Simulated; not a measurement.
# Geometry relaxation of V2O5 (part 1 of 3)

V2O5 (C2/m, 21 atoms in the cell), computed with DFT r2SCAN, scalar-relativistic, plane waves, PAW, no spin polarisation.

The structure derives from a Materials Project entry. It belongs to a series of runs on one base structure; here: the database's cell, atoms relaxed.

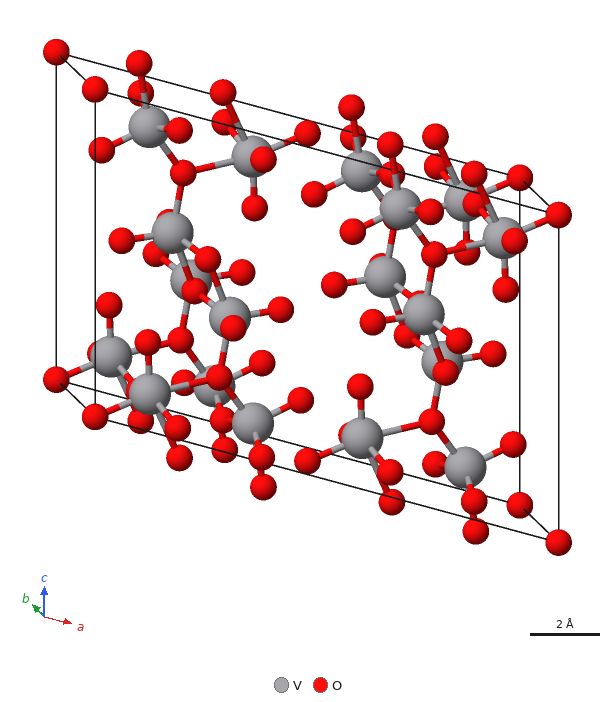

Fig. 1: The structure as given in the input (ball-and-stick view of the cell 2 times as large as that of the calculation, set on its symmetry axes, seen slightly off an axis; bonded neighbours outside the cell are drawn too). An atom can appear more than once, as a periodic image.

### Input
```yaml
crystal:
  lattice:
    - [7.6780099727, -1.7894788661, 0.0]
    - [7.6780099727, 1.7894788661, 0.0]
    - [-3.6066853565, 0.0, 9.4986864698]
  atoms:
    - { symbol: V, position: [0.1183616, 0.1183616, 0.11584789] }
    - { symbol: V, position: [0.8816384, 0.8816384, 0.88415211] }
    - { symbol: V, position: [0.29099338, 0.29099338, 0.41450448] }
    - { symbol: V, position: [0.34073162, 0.34073162, 0.11066459] }
    - { symbol: V, position: [0.65926838, 0.65926838, 0.88933541] }
    - { symbol: V, position: [0.70900662, 0.70900662, 0.58549552] }
    - { symbol: O, position: [0.18218506, 0.18218506, 0.94454265] }
    - { symbol: O, position: [0.11401582, 0.11401582, 0.27095685] }
    - { symbol: O, position: [0.24344674, 0.24344674, 0.57413699] }
    - { symbol: O, position: [0.36324245, 0.36324245, 0.92498767] }
    - { symbol: O, position: [0.26798426, 0.26798426, 0.22321874] }
    - { symbol: O, position: [0.40056855, 0.40056855, 0.4809109] }
    - { symbol: O, position: [0.44381976, 0.44381976, 0.22087676] }
    - { symbol: O, position: [0.55618024, 0.55618024, 0.77912324] }
    - { symbol: O, position: [0.0, 0.0, 0.0] }
    - { symbol: O, position: [0.59943145, 0.59943145, 0.5190891] }
    - { symbol: O, position: [0.73201574, 0.73201574, 0.77678126] }
    - { symbol: O, position: [0.63675755, 0.63675755, 0.07501233] }
    - { symbol: O, position: [0.75655326, 0.75655326, 0.42586301] }
    - { symbol: O, position: [0.88598418, 0.88598418, 0.72904315] }
    - { symbol: O, position: [0.81781494, 0.81781494, 0.05545735] }
basis:
  ecutwfc: 500
kpoints:
  mp_grid: { grid: [8, 8, 4] }
hamiltonian:
  xc: r2scan
scf:
  occupations: { method: gaussian, width: 0.02 }
output:
  forces: true
  stress: true
  eigenvalues: true
  write_density: true
  write_potential: true
  elf: true
  volumetric_format: npy
relax:
  adjacent_minimum: "off"
  f_tol: 0.01
  max_steps: 40
```

Launch command:
```bash
dft run input.yaml --threads 4 --pin off --max-ram 10240MiB --backend cpu --events-out ev --progress --plain --runs-dir out
```

### The program's output
```
Warning: output.stress: scf.convergence.dr2_threshold = 1e-7 eV (the SCF's general default) is looser than the 2.1e-9 eV advised for a printed stress (1e-10 eV for each atom of the cell: 21). What an SCF threshold leaves in a stress goes as its square root, and in the free energy as the threshold itself, and one threshold admits the most on a small cell: of the crystals measured, under no hybrid functional and no lock of the moments, on runs that ended without the residual-converged pass, on stresses that held no estimate of that error, the worst erred by over 100 MPa in a component at 1e-7 eV an atom and by under 5 at 1e-10. Every solve of this run answers to scf.convergence.dr2_threshold, and the tensor of one is reported: a single SCF on the reported geometry and on this run's grids (its basis.xc_grid and basis.ecutrho_ratio typed), with scf.convergence.dr2_threshold at 2.1e-9 eV or tighter, prints it and tightens no other solve. Else set scf.convergence.dr2_threshold to 2.1e-9 eV or tighter. The threshold is an SCF's pass mark: one that does not reach it within its budget of iterations ends unconverged, or closes short of it on a stop that the run arms, and scf.convergence.dr2_threshold's page says what that costs each kind of run
basis.fft_grid_basis auto: the FFT boxes are laid along the combinations [[1, -1, 0], [0, 1, 0], [0, 0, 1]] of the cell's own vectors, 3.579, 7.884 and 10.160 Å long. The dense box has 27×60×75 points. Along the cell's own vectors, as sized, it would have 60×60×75, 2.22 times as many. Of the 4 symmetry operations that the crystal satisfies within crystal.symmetry.tolerance (time reversal apart; of a slab, those that keep its plane) the dense box along the cell's own vectors carries 4, and the one as laid loses 2 of those. basis.fft_grid_basis: typed keeps the cell's own vectors: state it where this run's energies or levels are differenced outside the engine with another run's, or held beside a run that keeps those vectors. Those combinations have planes normal to reciprocal vector 3, as the cell's own vectors have. Each planar average written beside output.write_density, output.write_potential has a row for each plane of the box: 75. The volumetric files lie along those combinations, not along the cell's own vectors: a cube or XSF file states them, and fields.json those of NumPy files.
Engine: dft, x86_64-unknown-linux-gnu
Pseudopotentials: kind: paw
Pseudopotential: V, paw, valence charge 13, recommended cutoff 500 eV (meta_gga), V.paw
Pseudopotential: O, paw, valence charge 6, recommended cutoff 500 eV (meta_gga), O.paw
Functional definition: r2SCAN
  parameter k0 = 0.174
  parameter k1 = 0.065
  parameter a1 = 4.9479
  exchange = r2scan_x(k0 = k0, k1 = k1, a1 = a1)
  correlation = r2scan_c
Crystal: 21 atoms, lattice volume = 261.017 Å³
Basis set: ecut = 500 eV, 6649 PW (Γ), FFT grids on a1−a2, a2, a3, exchange–correlation on 108×240×300 points (64 copies of the dense FFT grid, shifted against one another)
Bands: 105, of which v1, the nominal top of the filled ones, is band 84 counted from 1 (83 counted from 0)
Symmetry: 4 space group operations
Space group: C2/m (ITA 12), of the structure as read, at distance tolerance 6.4e-5 Å
k-points: 78 of 256
Non-local potential: V, projectors of the file, l = 0: 3, l = 1: 2, l = 2: 3, l = 3: 1
Non-local potential: O, projectors of the file, l = 0: 2, l = 1: 2, l = 2: 1
PAW form: soft (Blöchl's): semilocal exchange-correlation on the pseudo side does not see the compensation charge
PAW frozen core: V, regenerated for the run's functional (the file was generated under x = pbe(κ = 0.804, μ = 0.2195149727645171), c = pbe(β = 0.06672455060314922))
PAW frozen core: O, regenerated for the run's functional (the file was generated under x = pbe(κ = 0.804, μ = 0.2195149727645171), c = pbe(β = 0.06672455060314922))
PAW one-centre angular grid: V, 590 points (default); XC on 160 Gauss nodes
PAW one-centre angular grid: O, 302 points (default); XC on 160 Gauss nodes
Initial density: superposition of atomic densities (neutral atoms: chi_scale 0, normalization atom), corrected by the library's trained network
Initial wavefunctions: pseudopotential atomic-orbital guess
Functional: x = r2scan, c = r2scan; τ floored in thin density (d = 2e-4 eV/Å³)
SCF iter   1: F=—  HF=-26043.700847 eV  |F-HF|=—  |Δ(HF+E_count)|=         —  Δρ=4.17e-2  dr2=6.57e0  dr2_τ=1.65e0  ethr=1.77e-3  ⟨swp⟩=5.5  Hψ=28775  notcnv=0  defer=513
preconditioner: auto → Resta (q_TF=auto, 2.535 Å⁻¹)  ε∞=6.7  [insulator: Δε(μ)=2.256 eV  Ē_g=10.523 eV  σ=0.020 eV  W_gap=1.00  n_scr=72 (ndim 8)  ℏωp=25.2 eV  f_vac=0.174  D(μ)=0.00/eV (n_scr^D=0)  ε∞_Penn≈6.7]
SCF iter   2: F=—  HF=-26044.214732 eV  |F-HF|=—  |Δ(HF+E_count)|=   5.14e-1  Δρ=5.62e-2  dr2=9.19e0  dr2_τ=8.05e-1  ethr=1.77e-3  ⟨swp⟩=2.0  Hψ=15973  notcnv=0  defer=1188
SCF iter   3: F=—  HF=-26043.368165 eV  |F-HF|=—  |Δ(HF+E_count)|=   8.47e-1  Δρ=1.12e-2  dr2=1.92e-1  dr2_τ=1.27e-2  ethr=1.77e-3  ⟨swp⟩=2.2  Hψ=10980  notcnv=0  defer=1188
SCF iter   4: F=—  HF=-26043.361716 eV  |F-HF|=—  |Δ(HF+E_count)|=   6.45e-3  Δρ=7.79e-3  dr2=1.93e-1  dr2_τ=1.30e-2  ethr=1.14e-4  ⟨swp⟩=2.2  Hψ=11806  notcnv=0  defer=1183
SCF iter   5: F=—  HF=-26043.351454 eV  |F-HF|=—  |Δ(HF+E_count)|=   1.03e-2  Δρ=4.73e-3  dr2=7.30e-2  dr2_τ=3.27e-3  ethr=1.14e-4  ⟨swp⟩=2.0  Hψ=10288  notcnv=0  defer=1183
SCF iter   6: F=—  HF=-26043.344851 eV  |F-HF|=—  |Δ(HF+E_count)|=   6.60e-3  Δρ=1.51e-3  dr2=7.04e-3  dr2_τ=4.40e-4  ethr=4.35e-5  ⟨swp⟩=2.0  Hψ=10906  notcnv=0  defer=1183
SCF iter   7: F=—  HF=-26043.345383 eV  |F-HF|=—  |Δ(HF+E_count)|=   5.32e-4  Δρ=1.44e-3  dr2=8.89e-3  dr2_τ=2.88e-4  ethr=4.19e-6  ⟨swp⟩=2.0  Hψ=11235  notcnv=0  defer=1183
SCF iter   8: F=—  HF=-26043.344723 eV  |F-HF|=—  |Δ(HF+E_count)|=   6.60e-4  Δρ=2.67e-4  dr2=2.59e-4  dr2_τ=1.56e-5  ethr=4.19e-6  ⟨swp⟩=2.0  Hψ=10915  notcnv=0  defer=1183
SCF iter   9: F=—  HF=-26043.345280 eV  |F-HF|=—  |Δ(HF+E_count)|=   5.58e-4  Δρ=2.32e-4  dr2=1.71e-4  dr2_τ=1.09e-5  ethr=1.54e-7  ⟨swp⟩=2.0  Hψ=11428  notcnv=0  defer=1183
SCF iter  10: F=—  HF=-26043.345323 eV  |F-HF|=—  |Δ(HF+E_count)|=   4.22e-5  Δρ=1.24e-4  dr2=5.55e-5  dr2_τ=2.94e-6  ethr=1.02e-7  ⟨swp⟩=2.0  Hψ=10236  notcnv=0  defer=1183
SCF iter  11: F=—  HF=-26043.345341 eV  |F-HF|=—  |Δ(HF+E_count)|=   1.86e-5  Δρ=4.11e-5  dr2=5.21e-6  dr2_τ=7.00e-7  ethr=3.30e-8  ⟨swp⟩=2.0  Hψ=10042  notcnv=0  defer=1183
SCF iter  12: F=-26043.345347 eV  HF=-26043.345346 eV  |F-HF|=1.53e-6  |Δ(HF+E_count)|=   4.73e-6  Δρ=2.40e-5  dr2=1.86e-6  dr2_τ=1.53e-7  ethr=1.49e-9  ⟨swp⟩=15.0  Hψ=68348  notcnv=0
SCF 1 converged in 12 iterations: F = -26043.345347 eV  dr2 = 1.86e-6
  Residual-converged pass: ⟨swp⟩=1.0  Hψ=8502  notcnv=0  max |occ|·‖R‖ = 7.1e-9 eV (tolerance 1.0e-8 eV)  dr2=1.86e-6  dr2_τ=1.53e-7  dr2_onsite=2.71e-7  max |Δocc| = 0.0e0
  greatest PAW one-centre occupation: 1.000 electrons in one spin orbital (limit 2), on the V atom at site 1 (counted from 0), in its partial waves of l = 0
relax step   1: F+E_penalty+E_count = -26043.34534740 eV  Δ(F+E_penalty+E_count) = +0.000e0 eV  max|allowed force component| = 1.174e0 eV/Å  Δτ_max = 0.0000 Å  (12 SCF iters, dr2 threshold 2.50e-6 eV, accepted)
Initial density: handed on by an earlier stage of this run
Initial wavefunctions: those handed on with the density
iter 1 solved again at ethr=1.02e-5 eV; its pass at ethr=3.10e-3 eV (dr2=1.72e-2 eV) is discarded
SCF iter   1: F=—  HF=-26043.393940 eV  |F-HF|=—  |Δ(HF+E_count)|=         —  Δρ=2.43e-3  dr2=1.79e-2  dr2_τ=1.02e-1  ethr=1.02e-5  ⟨swp⟩=2.0  Hψ=20103  notcnv=0  defer=1179
preconditioner: auto → Resta (q_TF=auto, 2.535 Å⁻¹)  ε∞=7.1  [insulator: Δε(μ)=1.734 eV  Ē_g=10.158 eV  σ=0.020 eV  W_gap=1.00  n_scr=72 (ndim 8)  ℏωp=25.2 eV  f_vac=0.177  D(μ)=0.00/eV (n_scr^D=0)  ε∞_Penn≈7.1]
SCF iter   2: F=—  HF=-26043.416365 eV  |F-HF|=—  |Δ(HF+E_count)|=   2.24e-2  Δρ=2.22e-3  dr2=1.08e-2  dr2_τ=1.36e-3  ethr=1.02e-5  ⟨swp⟩=2.0  Hψ=11448  notcnv=0  defer=1179
SCF iter   3: F=—  HF=-26043.415401 eV  |F-HF|=—  |Δ(HF+E_count)|=   9.64e-4  Δρ=9.28e-4  dr2=2.48e-3  dr2_τ=1.52e-4  ethr=6.44e-6  ⟨swp⟩=2.0  Hψ=10954  notcnv=0  defer=1179
SCF iter   4: F=—  HF=-26043.415380 eV  |F-HF|=—  |Δ(HF+E_count)|=   2.11e-5  Δρ=3.66e-4  dr2=3.97e-4  dr2_τ=3.61e-5  ethr=1.48e-6  ⟨swp⟩=2.0  Hψ=9355  notcnv=0  defer=1179
SCF iter   5: F=—  HF=-26043.415374 eV  |F-HF|=—  |Δ(HF+E_count)|=   5.79e-6  Δρ=1.12e-4  dr2=4.40e-5  dr2_τ=3.24e-6  ethr=5.13e-8  ⟨swp⟩=13.2  Hψ=68558  notcnv=0
SCF iter   6: F=-26043.415368 eV  HF=-26043.415383 eV  |F-HF|=1.49e-5  |Δ(HF+E_count)|=   9.30e-6  Δρ=9.13e-5  dr2=2.66e-5  dr2_τ=1.80e-6  ethr=2.62e-8  ⟨swp⟩=10.4  Hψ=67972  notcnv=0
SCF 2 converged in 6 iterations: F = -26043.415368 eV  dr2 = 2.66e-5
relax step   2: F+E_penalty+E_count = -26043.41536822 eV  Δ(F+E_penalty+E_count) = -7.002e-2 eV  max|allowed force component| = 5.121e-1 eV/Å  Δτ_max = 0.0190 Å  (6 SCF iters, dr2 threshold 8.61e-5 eV, accepted)
SCF iter   1: F=—  HF=-26043.424199 eV  |F-HF|=—  |Δ(HF+E_count)|=         —  Δρ=1.57e-3  dr2=7.93e-3  dr2_τ=4.61e-2  ethr=4.36e-5  ⟨swp⟩=2.0  Hψ=16440  notcnv=0  defer=1169
preconditioner: auto → Resta (q_TF=auto, 2.535 Å⁻¹)  ε∞=7.1  [insulator: Δε(μ)=1.737 eV  Ē_g=10.212 eV  σ=0.020 eV  W_gap=1.00  n_scr=72 (ndim 8)  ℏωp=25.2 eV  f_vac=0.178  D(μ)=0.00/eV (n_scr^D=0)  ε∞_Penn≈7.1]
SCF iter   2: F=—  HF=-26043.432385 eV  |F-HF|=—  |Δ(HF+E_count)|=   8.19e-3  Δρ=1.50e-3  dr2=5.01e-3  dr2_τ=5.37e-4  ethr=4.72e-6  ⟨swp⟩=2.0  Hψ=13880  notcnv=0  defer=1174
SCF iter   3: F=—  HF=-26043.431901 eV  |F-HF|=—  |Δ(HF+E_count)|=   4.84e-4  Δρ=5.94e-4  dr2=1.31e-3  dr2_τ=7.08e-5  ethr=2.98e-6  ⟨swp⟩=2.0  Hψ=10998  notcnv=0  defer=1174
SCF iter   4: F=—  HF=-26043.431831 eV  |F-HF|=—  |Δ(HF+E_count)|=   7.02e-5  Δρ=2.52e-4  dr2=2.66e-4  dr2_τ=1.38e-5  ethr=7.81e-7  ⟨swp⟩=2.1  Hψ=8441  notcnv=0  defer=1174
SCF iter   5: F=—  HF=-26043.431820 eV  |F-HF|=—  |Δ(HF+E_count)|=   1.11e-5  Δρ=1.24e-4  dr2=6.70e-5  dr2_τ=3.94e-6  ethr=1.58e-7  ⟨swp⟩=2.0  Hψ=10487  notcnv=0  defer=1174
SCF iter   6: F=—  HF=-26043.431822 eV  |F-HF|=—  |Δ(HF+E_count)|=   2.20e-6  Δρ=8.15e-5  dr2=2.16e-5  dr2_τ=1.52e-6  ethr=3.99e-8  ⟨swp⟩=2.0  Hψ=10336  notcnv=0  defer=1174
SCF iter   7: F=-26043.431824 eV  HF=-26043.431824 eV  |F-HF|=7.84e-7  |Δ(HF+E_count)|=   1.80e-6  Δρ=3.70e-5  dr2=5.60e-6  dr2_τ=3.82e-7  ethr=9.76e-9  ⟨swp⟩=14.0  Hψ=71591  notcnv=0
SCF 3 converged in 7 iterations: F = -26043.431824 eV  dr2 = 5.60e-6
relax step   3: F+E_penalty+E_count = -26043.43182429 eV  Δ(F+E_penalty+E_count) = -1.646e-2 eV  max|allowed force component| = 3.594e-2 eV/Å  Δτ_max = 0.0143 Å  (7 SCF iters, dr2 threshold 1.64e-5 eV, accepted)
SCF iter   1: F=—  HF=-26043.431070 eV  |F-HF|=—  |Δ(HF+E_count)|=         —  Δρ=4.36e-4  dr2=3.41e-4  dr2_τ=3.40e-3  ethr=3.50e-6  ⟨swp⟩=2.0  Hψ=15140  notcnv=0  defer=1165
preconditioner: auto → Resta (q_TF=auto, 2.535 Å⁻¹)  ε∞=7.1  [insulator: Δε(μ)=1.745 eV  Ē_g=10.218 eV  σ=0.020 eV  W_gap=1.00  n_scr=72 (ndim 8)  ℏωp=25.2 eV  f_vac=0.179  D(μ)=0.00/eV (n_scr^D=0)  ε∞_Penn≈7.1]
SCF iter   2: F=—  HF=-26043.431651 eV  |F-HF|=—  |Δ(HF+E_count)|=   5.82e-4  Δρ=3.05e-4  dr2=2.09e-4  dr2_τ=2.95e-5  ethr=2.03e-7  ⟨swp⟩=2.0  Hψ=15799  notcnv=0  defer=1166
SCF iter   3: F=—  HF=-26043.431637 eV  |F-HF|=—  |Δ(HF+E_count)|=   1.40e-5  Δρ=1.68e-4  dr2=5.11e-5  dr2_τ=4.45e-6  ethr=1.24e-7  ⟨swp⟩=2.0  Hψ=10517  notcnv=0  defer=1166
SCF iter   4: F=—  HF=-26043.432125 eV  |F-HF|=—  |Δ(HF+E_count)|=   4.87e-4  Δρ=7.15e-5  dr2=8.73e-6  dr2_τ=1.22e-6  ethr=3.04e-8  ⟨swp⟩=2.0  Hψ=9753  notcnv=0  defer=1166
SCF iter   5: F=—  HF=-26043.432126 eV  |F-HF|=—  |Δ(HF+E_count)|=   1.12e-6  Δρ=1.84e-5  dr2=9.38e-7  dr2_τ=8.93e-8  ethr=5.20e-9  ⟨swp⟩=2.0  Hψ=10764  notcnv=0  defer=1166
SCF iter   6: F=—  HF=-26043.432126 eV  |F-HF|=—  |Δ(HF+E_count)|=   5.13e-7  Δρ=1.09e-5  dr2=3.73e-7  dr2_τ=2.08e-8  ethr=5.59e-10  ⟨swp⟩=2.2  Hψ=9966  notcnv=0  defer=1166
SCF iter   7: F=—  HF=-26043.432126 eV  |F-HF|=—  |Δ(HF+E_count)|=   2.62e-7  Δρ=1.45e-5  dr2=7.86e-7  dr2_τ=4.20e-8  ethr=2.22e-10  ⟨swp⟩=2.0  Hψ=12674  notcnv=0  defer=1166
SCF iter   8: F=-26043.432126 eV  HF=-26043.432126 eV  |F-HF|=3.33e-8  |Δ(HF+E_count)|=   4.61e-9  Δρ=3.20e-6  dr2=3.22e-8  dr2_τ=2.15e-9  ethr=5.95e-11  ⟨swp⟩=9.7  Hψ=53915  notcnv=0
SCF 4 converged in 8 iterations: F = -26043.432126 eV  dr2 = 3.22e-8
relax step   4: F+E_penalty+E_count = -26043.43212646 eV  Δ(F+E_penalty+E_count) = -3.022e-4 eV  max|allowed force component| = 1.423e-2 eV/Å  Δτ_max = 0.0029 Å  (8 SCF iters, accepted)
```

Time and hardware: the r2SCAN relaxation behind this (21 atoms in its input) took 6.1 min (wall time) on 4 threads of virtual AMD Turin (Zen 5), with a peak memory of 3.7 GiB. The host was shared, so the time is rough. The program was a development build.
